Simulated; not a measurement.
**Geometry relaxation of CdS**

CdS (F-43m, 2 atoms in the cell), computed with DFT PBE, scalar-relativistic, plane waves, PAW, no spin polarisation.

The structure derives from an entry of the Crystallography Open Database. It belongs to a series of runs on one base structure; here: cell and atoms relaxed tightly for response. Figures and captions count atoms from 1; the log counts them from 0 in places.

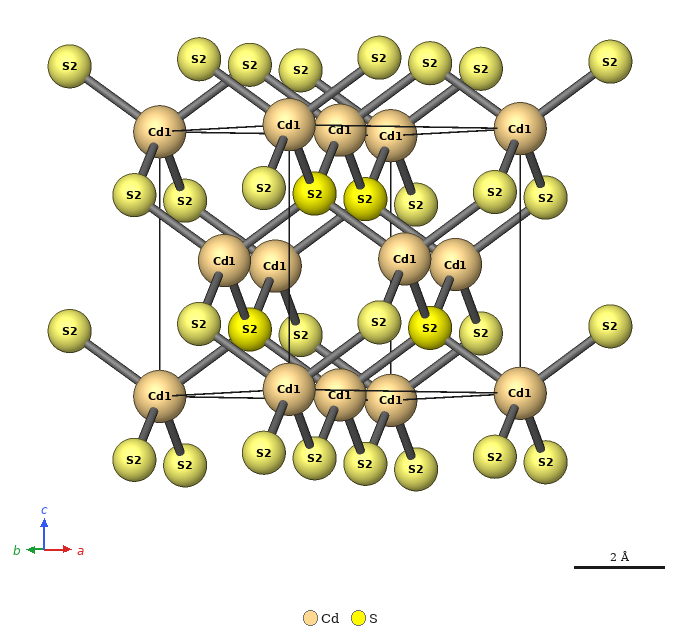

Figure 1. The input geometry (ball-and-stick view of the cell 4 times as large as that of the calculation, set on its symmetry axes, seen at an oblique angle; neighbours outside the cell are drawn fainter; atoms are numbered from 1 in the order of the input). Near neighbours in the crystal (not all of them lie inside the picture): Cd has 4 S at 2.57 Å; S has 4 Cd at 2.57 Å.

## Input
```yaml
crystal:
  lattice:
    - [0.0, 2.9632110618, 2.9632110618]
    - [2.9632110618, 0.0, 2.9632110618]
    - [2.9632110618, 2.9632110618, 0.0]
  atoms:
    - { symbol: Cd, position: [0.0, 0.0, 0.0] }
    - { symbol: S, position: [0.25, 0.25, 0.25] }
basis:
  ecutwfc: 420
kpoints:
  mp_grid: { grid: [8, 8, 8] }
hamiltonian:
  xc: pbe
scf:
  occupations: { method: fixed }
output:
  forces: true
  stress: true
  eigenvalues: true
relax:
  adjacent_minimum: "off"
  f_tol: 0.001
  max_steps: 60
  cell: { stress_tol: 0.01 }
```

Run on 1 thread of Arm Neoverse V2, 24 GiB of memory available, shared host.

Command:
```bash
dft run input.yaml --threads 1 --pin off --max-ram 3072MiB --backend cpu --events-out ev --progress --plain --runs-dir out
```

## Output
```
Engine: dft, aarch64-unknown-linux-gnu
Pseudopotentials: kind: paw
Pseudopotential: Cd, paw, valence charge 20, recommended cutoff 420 eV (normal), Cd.paw
Pseudopotential: S, paw, valence charge 6, recommended cutoff 420 eV (normal), S.paw
Functional definition: PBE
  parameter kappa = 0.804
  parameter beta = 0.06672455060314922
  exchange = pbe_x(kappa = kappa, mu = beta*pi^2/3)
  correlation = pbe_c(beta = beta)
Crystal: 2 atoms, lattice volume = 52.038 Å³
Basis set: ecut = 420 eV, 965 PW (Γ), exchange–correlation on 60×60×60 points (8 copies of the dense FFT grid, shifted against one another)
Bands: 17, of which v1, the nominal top of the filled ones, is band 13 counted from 1 (12 counted from 0)
Symmetry: 24 space group operations
Space group: F-43m (ITA 216), of the structure as read, at distance tolerance 3.7e-5 Å
k-points: 29 of 512 (time reversal used)
Non-local potential: Cd, projectors of the file, l = 0: 3, l = 1: 2, l = 2: 2, l = 3: 1
Non-local potential: S, projectors of the file, l = 0: 2, l = 1: 2, l = 2: 2
PAW form: soft (Blöchl's): semilocal exchange-correlation on the pseudo side does not see the compensation charge
PAW one-centre angular grid: Cd, 590 points (default); XC on 64 Gauss nodes
PAW one-centre angular grid: S, 110 points (default); XC on 64 Gauss nodes
Initial density: superposition of atomic densities (neutral atoms: chi_scale 0, normalization atom), corrected by the library's trained network
Initial wavefunctions: pseudopotential atomic-orbital guess
Functional: x = pbe(κ = 0.804, μ = 0.2195149727645171), c = pbe(β = 0.06672455060314922)
SCF iter   1: F=—  HF=-9157.827775 eV  |F-HF|=—  |Δ(HF+E_count)|=         —  Δρ=6.00e-4  dr2=3.08e-4  ethr=1.77e-3  ⟨swp⟩=4.9  Hψ=2113  notcnv=0  defer=55
preconditioner: auto → none  [insulator: Δε(μ)=1.034 eV  Ē_g=12.175 eV  n_scr=14 (ndim 8)  ℏωp=21.8 eV  f_vac=0.140  ε∞_Penn≈4.2]
SCF iter   2: F=—  HF=-9157.828432 eV  |F-HF|=—  |Δ(HF+E_count)|=   6.57e-4  Δρ=3.34e-4  dr2=3.55e-5  ethr=1.18e-6  ⟨swp⟩=3.2  Hψ=1301  notcnv=0  defer=55
SCF iter   3: F=—  HF=-9157.828450 eV  |F-HF|=—  |Δ(HF+E_count)|=   1.81e-5  Δρ=1.16e-4  dr2=3.40e-6  ethr=1.37e-7  ⟨swp⟩=2.0  Hψ=729  notcnv=0  defer=55
SCF iter   4: F=—  HF=-9157.828468 eV  |F-HF|=—  |Δ(HF+E_count)|=   1.81e-5  Δρ=3.72e-5  dr2=3.32e-7  ethr=1.31e-8  ⟨swp⟩=2.0  Hψ=754  notcnv=0  defer=55
iter 5 did not close the SCF: its close was put off for the readings that it lacked (scf_convergence_deferred on its scf_iter line)
SCF iter   5: F=-9157.828470 eV  HF=-9157.828470 eV  |F-HF|=4.93e-8  |Δ(HF+E_count)|=   2.43e-6  Δρ=5.13e-6  dr2=1.59e-8  ethr=1.28e-9  ⟨swp⟩=2.0  Hψ=754  notcnv=0  defer=55
SCF iter   6: F=-9157.828470 eV  HF=-9157.828470 eV  |F-HF|=1.43e-9  |Δ(HF+E_count)|=   5.80e-8  Δρ=2.10e-6  dr2=1.83e-9  ethr=6.12e-11  ⟨swp⟩=5.1  Hψ=2359  notcnv=0
SCF 1 converged in 6 iterations: F = -9157.828470 eV  dr2 = 1.83e-9
  greatest PAW one-centre occupation: 1.000 electrons in one spin orbital (limit 2), on the Cd atom at site 0 (counted from 0), in its partial waves of l = 0
relax step   1: F+E_penalty+E_count = -9157.82847031 eV  Δ(F+E_penalty+E_count) = +0.000e0 eV  max|allowed force component| = 1.619e-16 eV/Å  Δτ_max = 0.0000 Å  P = +0.006 GPa  Ω = 52.038 Å³  (6 SCF iters, dr2 threshold 1.00e-7 eV, accepted)
Initial density: handed on by an earlier stage of this run
Initial wavefunctions: pseudopotential atomic-orbital guess (no wavefunctions were taken with the density)
iter 1 solved again at ethr=1.13e-7 eV; its pass at ethr=3.10e-3 eV (dr2=2.94e-5 eV) is discarded
SCF iter   1: F=—  HF=-9157.828470 eV  |F-HF|=—  |Δ(HF+E_count)|=         —  Δρ=2.10e-6  dr2=1.55e-9  ethr=1.13e-7  ⟨swp⟩=3.0  Hψ=3450  notcnv=0  defer=56
eigensolver tolerance schedule: the retry pair's looser diagonalisation over-reported the residual by 18990.66 of it (diagonalisation noise at 2.26 of the residual, at the tolerance the schedule requests for it); recorded, not acted on — ethr = c·dr2/N_el stays at c = 1.0e-1
preconditioner: auto → none  [insulator: Δε(μ)=1.042 eV  Ē_g=12.168 eV  n_scr=14 (ndim 8)  ℏωp=21.8 eV  f_vac=0.140  ε∞_Penn≈4.2]
SCF iter   2: F=—  HF=-9157.828470 eV  |F-HF|=—  |Δ(HF+E_count)|=   3.98e-7  Δρ=8.12e-7  dr2=3.42e-10  ethr=5.96e-12  ⟨swp⟩=3.0  Hψ=986  notcnv=0  defer=44
SCF iter   3: F=—  HF=-9157.828470 eV  |F-HF|=—  |Δ(HF+E_count)|=  6.38e-10  Δρ=4.42e-7  dr2=1.04e-10  ethr=1.32e-12  ⟨swp⟩=2.0  Hψ=734  notcnv=0  defer=44
SCF iter   4: F=—  HF=-9157.828470 eV  |F-HF|=—  |Δ(HF+E_count)|=  1.49e-10  Δρ=1.06e-7  dr2=6.07e-12  ethr=3.99e-13 (applied; sched 1.00e-12)  ⟨swp⟩=2.0  Hψ=743  notcnv=0  defer=44
SCF iter   5: F=-9157.828470 eV  HF=-9157.828470 eV  |F-HF|=0.00e0  |Δ(HF+E_count)|=  3.64e-11  Δρ=2.45e-8  dr2=3.30e-13  ethr=1.00e-12  ⟨swp⟩=5.4  Hψ=2613  notcnv=0
SCF 2 converged in 5 iterations: F = -9157.828470 eV  dr2 = 3.30e-13
relax step   2: F+E_penalty+E_count = -9157.82847031 eV  Δ(F+E_penalty+E_count) = -8.113e-10 eV  max|allowed force component| = 1.619e-16 eV/Å  Δτ_max = 0.0000 Å  P = +0.006 GPa  Ω = 52.038 Å³  stress off target by 6.32e-3 GPa  SCF on the basis re-selected at this cell (its energy is not comparable with the rows above)  (5 SCF iters)
```

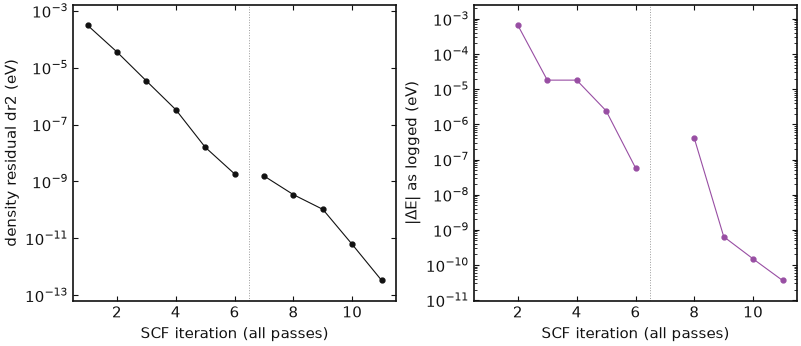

Figure 2. Convergence of the self-consistent field: density residual dr2 and size of the energy change against the SCF iteration. The dotted lines part the SCF passes of the relaxation: geometry steps, rejected trials and re-solves on a re-selected basis. The passes take 6 and 5 iterations.

```
basis re-selected at this cell: Δ(F+E_penalty+E_count) = -8.113e-10 eV, ΔP = +0.000 GPa vs the last step (what re-selecting the basis moved, of the pressure what is left beyond the Pulay correction that the steps carried, after the strain that the cell walked since its last selection, with what the two solves' SCF thresholds leave and, on support functions, any second-order correction that the steps lacked; it is no measure of the basis error at this ecutwfc). This SCF's stress stands 6.32e-3 GPa from its target on what of the cell is left free (relax.cell.stress_tol is 1.00e-2 GPa) and its largest allowed force component is 1.62e-16 eV/Å (relax.f_tol is 1.00e-3 eV/Å): within both
SCF converged after 5 iterations
Free energy (F): -9157.828470 eV
Harris-Foulkes:  -9157.828470 eV  (|F-HF|=0.00e0)
Internal energy: -9157.828470 eV  (E = F + TS)
E sigma→0 (E₀):  -9157.828470 eV
Fermi energy:    6.254903 eV
--- Per-component energies (eV) ---
  E_band       = -520.638641
  E_kinetic    = 610.840229
  E_local      = -4082.749327  (includes V_loc(G=0)·N_el)
  E_nonlocal   = 62.198120
  E_hartree    = 1871.525547
  E_xc         = -273.397251
  E_vxc        = -308.430046  (∫ρ·V_xc dr)
  E_paw        = -4683.904918  (= ΣΔE_a)
  E_vpaw       = -545.548720  (= ΣTr[D̂ρ^β])
  E_aug_tail   = 0.000015  (compensation charges beyond the density's cutoff)
  E_ewald      = -2662.340885
  E_smearing   = -0.000000  (= −TS)
  E_closure    = -0.000000  (closes the sum)
  Σ components = -9157.828470   (vs F -9157.828470, Δ=0.00e0)
--- Forces (eV/Å), atoms counted from 1 ---
  atom   1  Cd     0.00000000     0.00000000    -0.00000000
  atom   2  S     -0.00000000     0.00000000     0.00000000
  max |Σ_I F_I| component: 1.20e-16 eV/Å
--- Stress (GPa, compression-positive) ---
        0.006316       0.000000       0.000000
       -0.000000       0.006316       0.000000
       -0.000000       0.000000       0.006316
  P = ⅓ Tr σ = 0.0063 GPa (0.063 kbar)
--- Band table (eV; the first three rows and the last of 29) ---
  k-point 0: bands = ["-94.9626", "-56.0341", "-56.0341", "-56.0341", "-5.8302", "-1.3079", "-1.3079", "-1.3079", "-0.8898", "-0.8898", "6.2549", "6.2549", "6.2549", "7.2966", "12.7865", "12.7865", "12.7865"]
  k-point 1: bands = ["-94.9626", "-56.0342", "-56.0341", "-56.0341", "-5.7742", "-1.2881", "-1.2881", "-1.2562", "-0.8906", "-0.8906", "5.2626", "6.1442", "6.1442", "8.1293", "12.5144", "12.9722", "12.9722"]
  k-point 2: bands = ["-94.9626", "-56.0343", "-56.0341", "-56.0341", "-5.6382", "-1.2452", "-1.2452", "-1.0767", "-0.8858", "-0.8858", "3.8771", "5.8940", "5.8940", "8.9297", "12.4743", "13.2632", "13.2632"]
  k-point 28: bands = ["-94.9625", "-56.0345", "-56.0344", "-56.0343", "-5.3291", "-1.0988", "-1.0887", "-0.9239", "-0.8810", "-0.3339", "2.5808", "4.1965", "4.2344", "11.4729", "11.6911", "13.3830", "14.2913"]
--- Relaxed structure (1 steps of the walk, 1 accepted, 1 SCFs on fresh bases) ---
  F+E_penalty+E_count = -9157.82847031 eV   max|allowed force component| = 1.619e-16 eV/Å   (the final SCF, on the basis selected at the relaxed cell)
  cell:  # Å, volume = 52.0377 Å³
    - [0.0, 2.9632110618, 2.9632110618]
    - [2.9632110618, 0.0, 2.9632110618]
    - [2.9632110618, 2.9632110618, 0.0]
  atoms:
    - { symbol: Cd, position: [0.0, 0.0, 0.0] }
    - { symbol: S, position: [0.24999999999999997, 0.24999999999999997, 0.24999999999999997] }
```

## Trajectory as extended XYZ (Å, eV, eV/Å), 2 frames, from step=1 to step=2
```
2
Lattice="0.0000 2.9632 2.9632 2.9632 0.0000 2.9632 2.9632 2.9632 0.0000" Properties=species:S:1:pos:R:3:forces:R:3 step=1 energy=-9157.82847 pressure_GPa=0.01
Cd    0.0000    0.0000    0.0000    0.0000   0.0000   0.0000
S     1.4816    1.4816    1.4816    0.0000   0.0000   0.0000
2
Lattice="0.0000 2.9632 2.9632 2.9632 0.0000 2.9632 2.9632 2.9632 0.0000" Properties=species:S:1:pos:R:3:forces:R:3 step=2 energy=-9157.82847 pressure_GPa=0.01
Cd    0.0000    0.0000    0.0000    0.0000   0.0000   0.0000
S     1.4816    1.4816    1.4816    0.0000   0.0000   0.0000
```

## Key numbers

| quantity | value |
| --- | --- |
| outcome | converged |
| space group (tolerance 0.01 Å) | F-43m (216) |
| electrons treated | 26 |
| free energy | −9157.8285 eV |
| Fermi energy | 6.255 eV |
| gap on the k-point mesh | 1.04 eV |
| pressure | 0.01 GPa |
| final volume | 52.04 Å³ |
| largest force (length of the vector) at the end | under 0.001 eV/Å |
| final cell | a = 4.191 Å, b = 4.191 Å, c = 4.191 Å, α = 60.00°, β = 60.00°, γ = 60.00° |
| wall time | 4.4 s |
| peak memory | 0.31 GiB |
